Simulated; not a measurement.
**SnO (slab): density, localisation and related maps**

```cif
data_structure
_symmetry_space_group_name_H-M 'P 1'
_symmetry_Int_Tables_number 1
_cell_length_a 3.8202
_cell_length_b 3.8202
_cell_length_c 22.2261
_cell_angle_alpha 90.000
_cell_angle_beta 90.000
_cell_angle_gamma 90.000
_cell_volume 324.36
loop_
_atom_site_label
_atom_site_type_symbol
_atom_site_fract_x
_atom_site_fract_y
_atom_site_fract_z
_atom_site_occupancy
Sn1 Sn 0.50000 0.00000 0.20246 1
O1 O 0.00000 0.00000 0.25562 1
O2 O 0.50000 0.50000 0.25562 1
Sn2 Sn 0.00000 0.50000 0.30878 1
Sn3 Sn 0.12500 0.87500 0.47975 1
O3 O 0.62500 0.87500 0.53291 1
O4 O 0.12500 0.37500 0.53291 1
Sn4 Sn 0.62500 0.37500 0.58607 1
```

PAW files of the earlier set (soft_1).

These are results of an electronic-structure code, DFT PBE+D3(BJ), scalar-relativistic, plane waves, PAW, not measurements.

The density is the valence pseudo-density of a PAW calculation; it isn't the true density close to the nuclei.

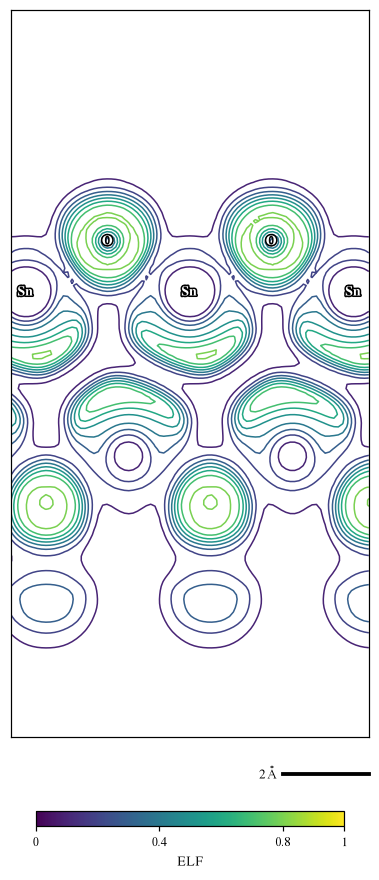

Figure 1. Electron localisation function on the (100) plane of the calculation cell, a cut from vacuum to vacuum.

Q: What do the fields say about this system?

A: The section cuts through Sn and O sites. Atoms just off the plane (O, 0.5 Å away and Sn, 0.5 Å away) can leave unmarked features too. Sn–O (2.25 Å): the ELF peaks at about 0.85 in the valence shell of O, 0.6 Å from its nucleus, and is about 0.20 at the midpoint; no shared electron pair shows on this line.

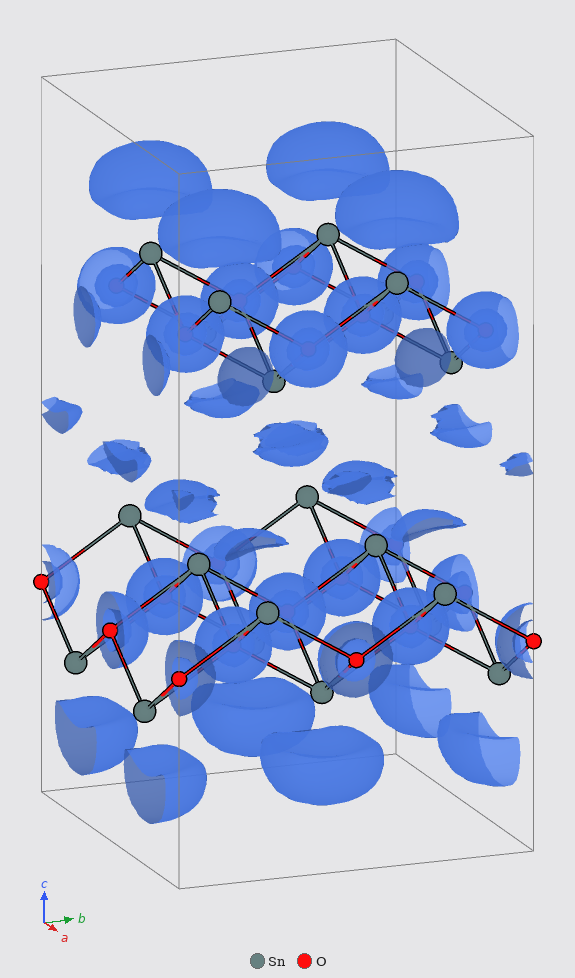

Figure 2. Isosurface of the electron localisation function at 0.75 (blue), seen slightly off an axis. Core shells and regions of very low density are left out. Sticks mark near contacts.

Q: Identify the bonds, lone pairs and shells in this picture.

A: The surface consists of four lobes on Sn, pointing away from the bonds (lone pairs) and four regions wrapped around O (the valence shell of each), counted in one cell of 8 atoms. Counts are for one cell; the picture repeats the cell along the surface.

Q: Does the calculation make it a metal, or give it a gap?

A: It is gapped, with a Kohn–Sham gap of 2.2 eV on the k-point mesh, an upper bound to the gap of this method.

The PBE+D3(BJ) single point behind this (8 atoms in its input) took 56 s of wall time on one thread of Arm Neoverse V1, with a peak memory of 0.57 GiB. Launch command: `dft run input.yaml --threads 1 --pin off --max-ram 3072MiB --backend cpu --events-out ev --progress --plain --runs-dir out`. The host was shared with other jobs. The program was a development build.
